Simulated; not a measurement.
## SrO (Fm-3m): P_O, q = +1

How does the lattice of SrO (Fm-3m) respond to P_O at charge +1, and which states lie at the filling edge? The model is a cell of 54 host atoms with 1 O taken out and 1 P put in.

Program: an electronic-structure code. Level of theory: plane-wave PAW DFT, r2SCAN; relaxation and single points of a defect supercell at fixed charge in a uniform background. Results are calculated unless marked as measured.

### 1. Set-up

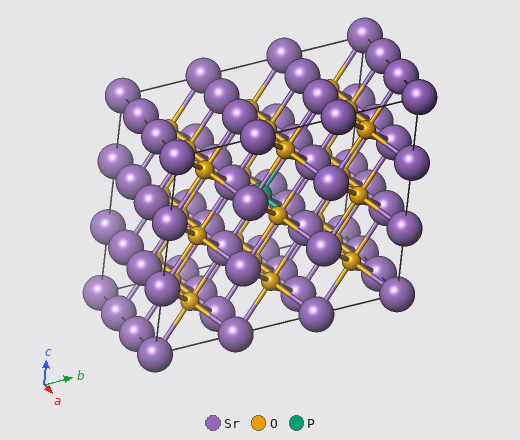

Start, viewed slightly off an axis; strontium purple, oxygen orange, phosphorus teal. Bonds to atoms that aren't drawn are left out. Some periodic images of atoms are drawn too.

The cell holds 54 atoms: 27 Sr, 26 O and 1 P. Cell: a = 10.947 Å, b = 10.947 Å, c = 10.947 Å, α = 60.0°, β = 60.0°, γ = 60.0°. It derives from SrO (space group Fm-3m). Nearest the centre at fractional (0.667, 0.667, 0.333): P52 at 0.00 Å, Sr27 at 2.58 Å, Sr33 at 2.58 Å, Sr31 at 2.58 Å, Sr43 at 2.58 Å, Sr45 at 2.58 Å, Sr49 at 2.58 Å, O46 at 3.65 Å. The cell carries charge +1.

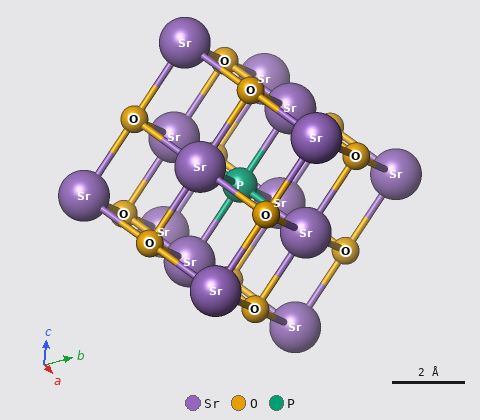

The atoms within 5 Å of the centre.

Structure file:

```xyz
54
Lattice="0.0000 7.7404 7.7404 7.7404 0.0000 7.7404 7.7404 7.7404 0.0000" Properties=species:S:1:pos:R:3 pbc="T T T"
Sr    2.5801    2.5801    2.5801
O     0.0000    0.0000    0.0000
Sr    5.1603    5.1603    2.5801
O     2.5801    2.5801    0.0000
Sr    7.7404    7.7404    2.5801
O     5.1603    5.1603    0.0000
Sr    5.1603    2.5801    5.1603
O     2.5801    0.0000    2.5801
Sr    7.7404    5.1603    5.1603
O     5.1603    2.5801    2.5801
Sr   10.3205    7.7404    5.1603
O     7.7404    5.1603    2.5801
Sr    7.7404    2.5801    7.7404
O     5.1603    0.0000    5.1603
Sr   10.3205    5.1603    7.7404
O     7.7404    2.5801    5.1603
Sr   12.9007    7.7404    7.7404
O    10.3205    5.1603    5.1603
Sr    2.5801    5.1603    5.1603
O     0.0000    2.5801    2.5801
Sr    5.1603    7.7404    5.1603
O     2.5801    5.1603    2.5801
Sr    7.7404   10.3205    5.1603
O     5.1603    7.7404    2.5801
Sr    5.1603    5.1603    7.7404
O     2.5801    2.5801    5.1603
Sr    7.7404    7.7404    7.7404
O     5.1603    5.1603    5.1603
Sr   10.3205   10.3205    7.7404
O     7.7404    7.7404    5.1603
Sr    7.7404    5.1603   10.3205
O     5.1603    2.5801    7.7404
Sr   10.3205    7.7404   10.3205
O     7.7404    5.1603    7.7404
Sr   12.9007   10.3205   10.3205
O    10.3205    7.7404    7.7404
Sr    2.5801    7.7404    7.7404
O     0.0000    5.1603    5.1603
Sr    5.1603   10.3205    7.7404
O     2.5801    7.7404    5.1603
Sr    7.7404   12.9007    7.7404
O     5.1603   10.3205    5.1603
Sr    5.1603    7.7404   10.3205
O     2.5801    5.1603    7.7404
Sr    7.7404   10.3205   10.3205
O     5.1603    7.7404    7.7404
Sr   10.3205   12.9007   10.3205
O     7.7404   10.3205    7.7404
Sr    7.7404    7.7404   12.9007
O     5.1603    5.1603   10.3205
Sr   10.3205   10.3205   12.9007
P     7.7404    7.7404   10.3205
Sr   12.9007   12.9007   12.9007
O    10.3205   10.3205   10.3205
```

Screening for the image-charge correction: ε∞ = 3.86, ε0 = 21.43, computed on the host (DFPT, PBEsol, on the r2SCAN cell), and a cell off the functional's own equilibrium shifts the ionic part.

The cell's shortest repeat is 10.9 Å.

The total moment is held at 2 μB.

### 2. Geometry, r2SCAN

Each atom starts 0.05 Å or so off its site in a random direction: a symmetric start keeps its symmetry, and would miss off-centre moves and Jahn–Teller distortions. Forces are taken at one point at (¼, ¼, ¼). The cell holds 1 electron fewer than the neutral one, with a uniform background that keeps it neutral on the whole. The moment is locked at 2 μB to get this spin state; other moments, where tried, are runs of their own.

qp1_M2.relax/input.yaml

```yaml
crystal:
  lattice:
    - [0.0, 2.58013597, 2.58013597]
    - [2.58013597, 0.0, 2.58013597]
    - [2.58013597, 2.58013597, 0.0]
  atoms:
    - { symbol: Sr, position: [0.5, 0.5, 0.5] }
    - { symbol: O, position: [0.0, 0.0, 0.0] }
  supercell: [3, 3, 3]
  defects: [{ substitution: { at: 51, symbol: P } }]
total_charge: 1
basis:
  ecutwfc: 500
  xc_grid: 2
hamiltonian:
  xc: r2scan
  pseudopotentials: { kind: paw, paw: { folder: soft_1 } }
kpoints:
  mp_grid: { grid: [1, 1, 1], shift: [0.25, 0.25, 0.25] }
magnetization:
  spin_polarized: true
  initial_magnetization: 2
  spin_locking: { lock_magnetization: hard }
scf:
  occupations: { method: fixed }
  max_iter: 100
output:
  forces: true
  charged_corrections: { epsilon: 3.86, static_epsilon: 21.43 }
relax:
  f_tol: 0.02
  max_steps: 80
  random_displacement: { amplitude: 0.05, seed: 8138 }
checkpoint:
  write: "../qp1_M2.relax.run"
  compress: false
  write_wavefunctions: true
  write_every: 100000
```

On the command line:

```bash
$ dft run input.yaml --threads 4 --pin off --max-ram 15073MiB --backend cpu --events-out ev --progress --plain --runs-dir out
```

Numbers of over 12 decimals in the logs are rounded to 6 here.

Log:

```text
[... repeated set-up lines and file paths are left out, and long positions are rounded to six places ...]
Warning: This run holds its total moment fixed (magnetization.spin_locking.lock_magnetization: hard) and mixes its density by anderson or broyden (scf.mixing.algorithm, typed or taken by auto). [...]
Engine: dft, x86_64-unknown-linux-gnu
Pseudopotentials: kind: paw
Pseudopotential: Sr, paw, valence charge 10, recommended cutoff 500 eV (meta_gga), soft_1/Sr.paw
Pseudopotential: O, paw, valence charge 6, recommended cutoff 500 eV (meta_gga), soft_1/O.paw
Pseudopotential: P, paw, valence charge 5, recommended cutoff 500 eV (meta_gga), soft_1/P.paw
Functional definition: r2SCAN
  parameter k0 = 0.174
  parameter k1 = 0.065
  parameter a1 = 4.9479
  exchange = r2scan_x(k0 = k0, k1 = k1, a1 = a1)
  correlation = r2scan_c
Crystal: 54 atoms, lattice volume = 927.516 Å³
Basis set: ecut = 500 eV, 23505 PW (Γ), exchange–correlation on 160×160×160 points (8 copies of the dense FFT grid, shifted against one another)
Bands: 270, of which v1, the nominal top of the filled ones, is band 215 counted from 1 (214 counted from 0)
Symmetry: 1 space group operations
k-points: 1
Non-local potential: Sr, projectors of the file, l = 0: 3, l = 1: 2, l = 2: 2
Non-local potential: O, projectors of the file, l = 0: 2, l = 1: 2, l = 2: 1
Non-local potential: P, projectors of the file, l = 0: 2, l = 1: 2, l = 2: 1
PAW form: soft (Blöchl's): semilocal exchange-correlation on the pseudo side does not see the compensation charge
PAW frozen core: Sr, regenerated for the run's functional (the file was generated under x = pbe(κ = 0.804, μ = 0.219515), c = pbe(β = 0.066725))
PAW frozen core: O, regenerated for the run's functional (the file was generated under x = pbe(κ = 0.804, μ = 0.219515), c = pbe(β = 0.066725))
PAW frozen core: P, regenerated for the run's functional (the file was generated under x = pbe(κ = 0.804, μ = 0.219515), c = pbe(β = 0.066725))
PAW one-centre angular grid: Sr, 302 points (default); XC on 160 Gauss nodes
PAW one-centre angular grid: O, 302 points (default); XC on 160 Gauss nodes
PAW one-centre angular grid: P, 302 points (default); XC on 160 Gauss nodes
Initial density: superposition of atomic densities (chi_scale 0.1, normalization cell, long waves kept (reshape's long-wave potential 0.31 eV rms))
Starting moments: Σ|m| = 2 μB on 54 of 54 sites
Initial wavefunctions: pseudopotential atomic-orbital guess
Functional: x = r2scan, c = r2scan; τ floored in thin density (d = 2e-4 eV/Å³)
SCF iter   1: F=—  HF=-111629.872162 eV  |F-HF|=—  |Δ(HF+E_count)|=         —  Δρ=4.32e-2 (↑3.87e-2 ↓4.32e-2)  dr2=7.39e1  dr2_τ=5.76e-1  dr2_m=1.84e-1  M=2.000 μB ∫|m|=2.134 μB  β_m=1.20  ethr=3.10e-3  ⟨swp⟩=9.0  Hψ=2709  notcnv=0  defer=102
preconditioner: auto → Resta (q_TF=auto, 2.400 Å⁻¹)  ε∞=3.2  [insulator: Δε(μ)=0.107 eV  Ē_g=15.896 eV  n_scr=180 (ndim 8)  ℏωp=23.6 eV  f_vac=0.000  ε∞_Penn≈3.2]
spin=Collinear: Resta preconditioning applied to the charge; magnetization (m = ρ↑ − ρ↓) channel mixes plain (no charge-response kernel on spin).
SCF iter   2: F=—  HF=-111621.457173 eV  |F-HF|=—  |Δ(HF+E_count)|=    8.41e0  Δρ=1.80e-2 (↑1.69e-2 ↓1.80e-2)  dr2=1.70e1  dr2_τ=2.22e-1  dr2_m=1.61e-1  M=2.000 μB ∫|m|=2.209 μB  β_m=1.20  ethr=3.10e-3  ⟨swp⟩=5.5  Hψ=1054  notcnv=0  defer=105  κ⁻¹=1.0e0(r=1)
SCF iter   3: F=—  HF=-111621.223630 eV  |F-HF|=—  |Δ(HF+E_count)|=   2.34e-1  Δρ=1.37e-2 (↑1.05e-2 ↓1.37e-2)  dr2=6.05e0  dr2_τ=5.15e-2  dr2_m=2.63e-1  M=2.000 μB ∫|m|=2.442 μB  β_m=1.20  ethr=3.10e-3  ⟨swp⟩=5.0  Hψ=766  notcnv=0  defer=105  κ⁻¹=1.8e-1(r=2)
SCF iter   4: F=—  HF=-111622.217637 eV  |F-HF|=—  |Δ(HF+E_count)|=   9.94e-1  Δρ=8.91e-3 (↑8.55e-3 ↓8.91e-3)  dr2=3.78e0  dr2_τ=2.12e-2  dr2_m=8.41e-3  M=2.000 μB ∫|m|=2.378 μB  β_m=1.20  ethr=1.41e-3  ⟨swp⟩=5.0  Hψ=758  notcnv=0  defer=106  κ⁻¹=1.4e-2(r=3)
SCF iter   5: F=—  HF=-111622.709238 eV  |F-HF|=—  |Δ(HF+E_count)|=   4.92e-1  Δρ=7.60e-3 (↑5.17e-3 ↓7.60e-3)  dr2=1.88e0  dr2_τ=2.21e-2  dr2_m=6.93e-2  M=2.000 μB ∫|m|=2.259 μB  β_m=1.20  ethr=8.80e-4  ⟨swp⟩=5.0  Hψ=689  notcnv=0  defer=106  κ⁻¹=1.0e-2(r=4)
SCF iter   6: F=—  HF=-111622.818661 eV  |F-HF|=—  |Δ(HF+E_count)|=   1.09e-1  Δρ=4.10e-3 (↑2.51e-3 ↓4.10e-3)  dr2=6.30e-1  dr2_τ=5.92e-3  dr2_m=2.21e-2  M=2.000 μB ∫|m|=2.282 μB  β_m=1.20  ethr=4.37e-4  ⟨swp⟩=3.5  Hψ=853  notcnv=0  defer=106  κ⁻¹=4.9e-3(r=5)
SCF iter   7: F=—  HF=-111622.805200 eV  |F-HF|=—  |Δ(HF+E_count)|=   1.35e-2  Δρ=1.87e-3 (↑1.59e-3 ↓1.87e-3)  dr2=7.75e-2  dr2_τ=1.30e-3  dr2_m=2.51e-3  M=2.000 μB ∫|m|=2.266 μB  β_m=1.20  ethr=1.47e-4  ⟨swp⟩=4.5  Hψ=615  notcnv=0  defer=106  κ⁻¹=8.0e-4(r=6)
SCF iter   8: F=—  HF=-111622.819867 eV  |F-HF|=—  |Δ(HF+E_count)|=   1.47e-2  Δρ=9.39e-4 (↑8.92e-4 ↓9.39e-4)  dr2=2.07e-2  dr2_τ=3.79e-4  dr2_m=3.28e-4  M=2.000 μB ∫|m|=2.234 μB  β_m=1.20  ethr=1.80e-5  ⟨swp⟩=3.5  Hψ=788  notcnv=0  defer=106  κ⁻¹=2.3e-4(r=7)
SCF iter   9: F=—  HF=-111622.826357 eV  |F-HF|=—  |Δ(HF+E_count)|=   6.49e-3  Δρ=5.79e-4 (↑4.65e-4 ↓5.79e-4)  dr2=8.69e-3  dr2_τ=1.03e-4  dr2_m=1.99e-4  M=2.000 μB ∫|m|=2.231 μB  β_m=1.20  ethr=4.82e-6  ⟨swp⟩=4.5  Hψ=775  notcnv=0  defer=106  κ⁻¹=5.7e-5(r=8)
SCF iter  10: F=—  HF=-111622.829883 eV  |F-HF|=—  |Δ(HF+E_count)|=   3.53e-3  Δρ=3.40e-4 (↑2.33e-4 ↓3.40e-4)  dr2=3.34e-3  dr2_τ=1.48e-5  dr2_m=4.88e-5  M=2.000 μB ∫|m|=2.230 μB  β_m=1.20  ethr=2.02e-6  ⟨swp⟩=3.5  Hψ=981  notcnv=0  defer=106  κ⁻¹=2.6e-5(r=8)
SCF iter  11: F=—  HF=-111622.829776 eV  |F-HF|=—  |Δ(HF+E_count)|=   1.07e-4  Δρ=2.34e-4 (↑1.80e-4 ↓2.34e-4)  dr2=1.69e-3  dr2_τ=3.99e-6  dr2_m=1.05e-5  M=2.000 μB ∫|m|=2.230 μB  β_m=1.20  ethr=7.76e-7  ⟨swp⟩=3.0  Hψ=852  notcnv=0  defer=106  κ⁻¹=5.0e-5(r=8)
SCF iter  12: F=—  HF=-111622.829403 eV  |F-HF|=—  |Δ(HF+E_count)|=   3.72e-4  Δρ=1.12e-4 (↑8.24e-5 ↓1.12e-4)  dr2=5.61e-4  dr2_τ=4.00e-6  dr2_m=2.50e-5  M=2.000 μB ∫|m|=2.229 μB  β_m=1.20  ethr=3.92e-7  ⟨swp⟩=3.5  Hψ=933  notcnv=0  defer=106  κ⁻¹=1.7e-5(r=8)
SCF iter  13: F=—  HF=-111622.829410 eV  |F-HF|=—  |Δ(HF+E_count)|=   7.09e-6  Δρ=7.66e-5 (↑3.41e-5 ↓7.66e-5)  dr2=6.36e-5  dr2_τ=4.55e-7  dr2_m=1.29e-5  M=2.000 μB ∫|m|=2.230 μB  β_m=1.20  ethr=1.30e-7  ⟨swp⟩=2.0  Hψ=671  notcnv=0  defer=106  κ⁻¹=3.6e-5(r=8)
SCF iter  14: F=—  HF=-111622.829507 eV  |F-HF|=—  |Δ(HF+E_count)|=   9.69e-5  Δρ=7.04e-5 (↑2.18e-5 ↓7.04e-5)  dr2=5.45e-5  dr2_τ=2.61e-7  dr2_m=9.12e-6  M=2.000 μB ∫|m|=2.230 μB  β_m=1.20  ethr=1.48e-8  ⟨swp⟩=3.0  Hψ=1022  notcnv=0  defer=106  κ⁻¹=1.3e-5(r=8)
[...]
SCF iter   6: F=—  HF=-111625.704968 eV  |F-HF|=—  |Δ(HF+E_count)|=   5.62e-6  Δρ=7.76e-6 (↑7.76e-6 ↓7.07e-6)  dr2=1.24e-6  dr2_τ=2.28e-8  dr2_m=7.52e-8  M=2.000 μB ∫|m|=2.210 μB  β_m=1.20  ethr=5.37e-9  ⟨swp⟩=3.0  Hψ=926  notcnv=0  defer=100  κ⁻¹=1.5e-4(r=5)
SCF iter   7: F=—  HF=-111625.704969 eV  |F-HF|=—  |Δ(HF+E_count)|=   5.44e-7  Δρ=6.52e-6 (↑4.10e-6 ↓6.52e-6)  dr2=4.25e-7  dr2_τ=6.62e-9  dr2_m=7.16e-8  M=2.000 μB ∫|m|=2.210 μB  β_m=1.20  ethr=2.89e-10  ⟨swp⟩=2.5  Hψ=844  notcnv=0  defer=100  κ⁻¹=1.0e-4(r=6)
SCF iter   8: F=—  HF=-111625.704970 eV  |F-HF|=—  |Δ(HF+E_count)|=   8.66e-7  Δρ=5.29e-6 (↑1.84e-6 ↓5.29e-6)  dr2=2.92e-7  dr2_τ=1.66e-9  dr2_m=4.19e-8  M=2.000 μB ∫|m|=2.210 μB  β_m=1.20  ethr=9.89e-11  ⟨swp⟩=3.5  Hψ=1299  notcnv=0  defer=100  κ⁻¹=8.4e-6(r=7)
SCF iter   9: F=—  HF=-111625.704970 eV  |F-HF|=—  |Δ(HF+E_count)|=   2.89e-7  Δρ=4.45e-6 (↑1.61e-6 ↓4.45e-6)  dr2=2.25e-7  dr2_τ=1.21e-9  dr2_m=2.79e-8  M=2.000 μB ∫|m|=2.210 μB  β_m=1.20  ethr=6.78e-11  ⟨swp⟩=3.0  Hψ=926  notcnv=0  defer=100  κ⁻¹=1.4e-6(r=8)
SCF iter  10: F=—  HF=-111625.704970 eV  |F-HF|=—  |Δ(HF+E_count)|=   4.41e-7  Δρ=2.28e-6 (↑1.06e-6 ↓2.28e-6)  dr2=7.06e-8  dr2_τ=6.19e-10  dr2_m=6.65e-9  M=2.000 μB ∫|m|=2.210 μB  β_m=1.20  ethr=2.33e-11  ⟨swp⟩=2.5  Hψ=2308  notcnv=0  κ⁻¹=1.4e-5(r=8)
SCF iter  11: F=-111625.704970 eV  HF=-111625.704970 eV  |F-HF|=1.05e-9  |Δ(HF+E_count)|=   1.23e-7  Δρ=8.10e-7 (↑7.26e-7 ↓8.10e-7)  dr2=1.21e-8  dr2_τ=2.46e-10  dr2_m=2.17e-10  M=2.000 μB ∫|m|=2.210 μB  ethr=1.64e-11  ⟨swp⟩=6.0  Hψ=2187  notcnv=0
SCF 8 converged in 11 iterations: F = -111625.704970 eV  dr2 = 1.21e-8
relax step   8: F+E_penalty+E_count = -111625.70497047 eV  Δ(F+E_penalty+E_count) = -7.855e-4 eV  max|allowed force component| = 1.081e-2 eV/Å  Δτ_max = 0.0063 Å  (11 SCF iters, accepted)
NSCF: frozen V_eff on 1 k-points
the band table was solved once a step of the walk had ended and its energy, with any forces and stress, was formed, with the checks that follow a solve (2897 applications of the Hamiltonian). They found nothing against the state; [...]
iter 1 solved again at ethr=2.84e-12 eV; its pass at ethr=3.10e-3 eV (dr2=1.22e-8 eV) is discarded
SCF iter   1: F=—  HF=-111625.704970 eV  |F-HF|=—  |Δ(HF+E_count)|=         —  Δρ=8.10e-7 (↑7.27e-7 ↓8.10e-7)  dr2=1.21e-8  dr2_τ=2.46e-10  dr2_m=2.17e-10  M=2.000 μB ∫|m|=2.210 μB  β_m=1.20  ethr=2.84e-12  ⟨swp⟩=2.0  Hψ=1712  notcnv=0
SCF iter   2: F=-111625.704970 eV  HF=-111625.704970 eV  |F-HF|=1.34e-9  |Δ(HF+E_count)|=   1.32e-9  Δρ=6.36e-7 (↑5.41e-7 ↓6.36e-7)  dr2=8.17e-9  dr2_τ=1.24e-10  dr2_m=1.19e-10  M=2.000 μB ∫|m|=2.210 μB  ethr=2.82e-12  ⟨swp⟩=3.0  Hψ=1140  notcnv=0
SCF 9 converged in 2 iterations: F = -111625.704970 eV  dr2 = 8.17e-9
NSCF: frozen V_eff on 1 k-points
the band table was solved once a step of the walk had ended and its energy, with any forces and stress, was formed, with the checks that follow a solve (1924 applications of the Hamiltonian). They found nothing against the state; [...]
SCF converged after 2 iterations
Stability not checked: this state was not tested for a lower state beside it, because the mixer in use, unlike msr1, does not test its closes by its own steps (another_mixer; see scf.mixing.algorithm and scf.lower_state_search)
Magnetization: 2.0000 μB (216.0000 up, 214.0000 down)
Absolute magnetization: 2.2078 μB (∫|ρ↑−ρ↓|, with the PAW one-centre terms)
Spin contamination: 0.0097 ħ² per cell (⟨S²⟩ above its minimum at these occupations)
Per-site moments (μB) at R_I (Å): [(-0.000307896, 1.059193), (0.034058, 0.984347), (-0.000308966, 1.059288), [... 51 left out ...]
Free energy (F): -111625.704970 eV
Harris-Foulkes:  -111625.704970 eV  (|F-HF|=1.34e-9)
Internal energy: -111625.704970 eV  (E = F + TS)
E sigma→0 (E₀):  -111625.704970 eV
Fermi energy:    8.070114 (↑ 7.805842, ↓ 8.070114) eV
--- Per-component energies (eV) ---
  E_band       = -1858.671877
  E_kinetic    = 10851.705147
  E_local      = -23834.369621  (includes V_loc(G=0)·N_el)
  E_nonlocal   = 7655.609265
  E_hartree    = 6394.381464
  E_xc         = -6419.827748
  E_vxc        = -7401.505178  (∫ρ·V_xc dr)
  E_paw        = -78062.130558  (= ΣΔE_a)
  E_vpaw       = -2341.062480  (= ΣTr[D̂ρ^β])
  E_aug_tail   = 0.007217  (compensation charges beyond the density's cutoff)
  E_vtau       = 422.180589  (kinetic-family band-sum trace: ∫τ·v_τ [+ j·A + Jᵃ·Aᵃ] dr)
  E_ewald      = -28206.215847
  E_core_change = -4.864289  (= ΣΔE_core)
  E_smearing   = -0.000000  (= −TS)
  E_closure    = 0.000000  (closes the sum)
  E_deformation_potential = 18.737468  (in the stress; not in F)
  Σ components = -111625.704970   (vs F -111625.704970, Δ=0.00e0)
--- Forces (eV/Å), atoms counted from 1 ---
  atom   1  Sr     0.00049658     0.00171159    -0.00073198
  atom   2  O      0.00275686     0.00144636     0.00159673
  [... 24 atoms left out ...]
  atom  27  Sr    -0.00050797     0.00380402     0.00195997
  [... 3 atoms left out ...]
  atom  31  Sr     0.00138857    -0.00659755     0.00177411
  [... 1 atom left out ...]
  atom  33  Sr     0.00007035    -0.00368194     0.00158538
  [... 2 atoms left out ...]
  atom  36  O      0.00052284     0.00040806    -0.00092499
  [... 6 atoms left out ...]
  atom  43  Sr     0.00046166     0.00320956    -0.00129769
  [... 1 atom left out ...]
  atom  45  Sr    -0.00183608     0.00663316    -0.00059192
  [... 2 atoms left out ...]
  atom  48  O      0.00214491    -0.00172120    -0.00119301
  atom  49  Sr     0.00084372    -0.00370415    -0.00260186
  [... 2 atoms left out ...]
  atom  52  P      0.00033128     0.00012138     0.00100122
  [... 1 atom left out ...]
  atom  54  O     -0.00245750    -0.00279265     0.00023945
  max |Σ_I F_I| component: 8.69e-3 eV/Å
--- Charged-cell corrections in eV (Makov–Payne, q = +1.000 e, ε = 21.430) ---
  F (periodic)     = -111625.704970  (uncorrected; the corrections below are reported, never added to it)
  E_corr1          = +0.099502  (monopole, q²α_M/2εL)
  F Makov-Payne    = -111625.605468  (F + E_corr1; no measured alignment; for a localised charge, not one spread in a band: unchecked)
  no potential alignment in this run, which stands beside a crystal: run the host's input off dft write-host-input, and read the two finished runs by dft place-levels (neither reads a slab, a wire or a sheet, whose cell leaves a vacuum)
--- Band table (eV) ---
  k-point 0 ↑: bands = ["-25.7189", "-25.6785", "-25.6601", "-25.6583", [... 262 left out ...] "15.6894", "15.6895", "15.7156", "16.0423"]
  k-point 0 ↓: bands = ["-25.7114", "-25.6695", "-25.6480", "-25.6468", [... 262 left out ...] "15.7115", "15.7122", "15.7295", "16.0831"]
--- Relaxed structure (8 steps of the walk, 8 accepted, 0 SCFs on fresh bases) ---
  F+E_penalty+E_count = -111625.70497047 eV   max|allowed force component| = 1.081e-2 eV/Å
  atoms:
    - { symbol: Sr, position: [0.166635, 0.166803, 0.167782] }
    - { symbol: O, position: [0.002744, 0.002821, -0.003199] }
    [... 24 atoms left out ...]
    - { symbol: Sr, position: [0.484511, 0.484727, 0.513296] }
    [... 3 atoms left out ...]
    - { symbol: Sr, position: [0.484495, 0.846341, 0.151688] }
    [... 1 atom left out ...]
    - { symbol: Sr, position: [0.486956, 0.848626, 0.515792] }
    [... 2 atoms left out ...]
    - { symbol: O, position: [0.334145, 0.666692, 0.666105] }
    [... 6 atoms left out ...]
    - { symbol: Sr, position: [0.846174, 0.484689, 0.151661] }
    [... 1 atom left out ...]
    - { symbol: Sr, position: [0.848593, 0.487000, 0.515779] }
    [... 2 atoms left out ...]
    - { symbol: O, position: [0.666645, 0.334199, 0.666120] }
    - { symbol: Sr, position: [0.848651, 0.848656, 0.154111] }
    [... 2 atoms left out ...]
    - { symbol: P, position: [0.666595, 0.666697, 0.333668] }
    [... 1 atom left out ...]
    - { symbol: O, position: [0.666651, 0.666739, 0.670030] }
```

The job ended after 9.6 min (4 threads of Intel Xeon Platinum 8175M at 2.50GHz (Skylake/Cascade Lake), shared host; peak memory 3.9 GiB; 37 min of CPU time).

(Part 1 of 2 ends here.)

[Logs are printed without paths, hosts, clocks, repeated set-up lines and the standing remarks that a program may print on its own settings, such as how far it seeks lower states.]

[Hosts, paths, dates, database ids (printed as entryN), source tags and the programs' standing remarks are cut or masked in the printed files.]

[A defect's name tells the site on which it was built; relaxed atoms can leave that site.]

[For some hosts the program warned that the k-mesh of the response run may be too coarse for force constants and the static dielectric constant; such warnings are not shown here.]
